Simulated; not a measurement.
# Refractive index and extinction of BaF₂

Frankdicksonite (BaF₂), space group Fm3̄m (No. 225); a = 6.200 Å. The run used PBE, from independent transitions between the bands, on a mesh of 10 × 10 × 10 k-points, with Gaussian lines of 0.17 eV full width. The curves follow from the dielectric function.

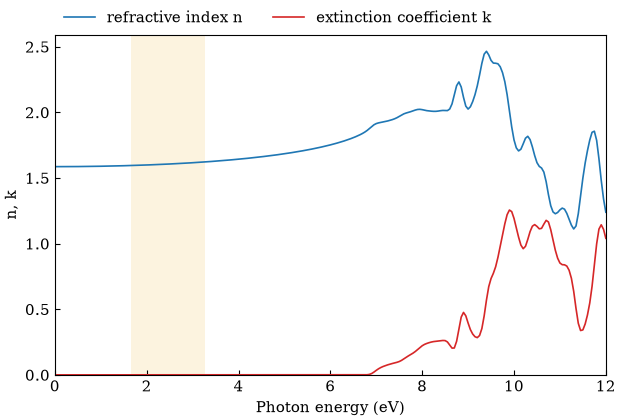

Far below the gap n is 1.59, and at 3 eV it has grown to 1.62. The smallest vertical gap on the mesh is 6.93 eV. n is largest at 9.4 eV, with 2.47. Visible light is shaded. All of it lies below the calculated gap, so a perfect crystal would be colourless at this level.

Small bumps, above all near the onset, can be left over from the k-mesh. Excitons, which would raise the index near the gap, are left out. Local fields are left out too. Since PBE tends to underestimate gaps, a measured index is probably lower.

Measured cost: 8.6 s on 4 threads of Arm Neoverse V1, shared host (SCF and optical response, PBE, BaF2, 3 atoms, k-mesh 6×6×6, cutoff 420 eV, dense mesh 10×10×10).
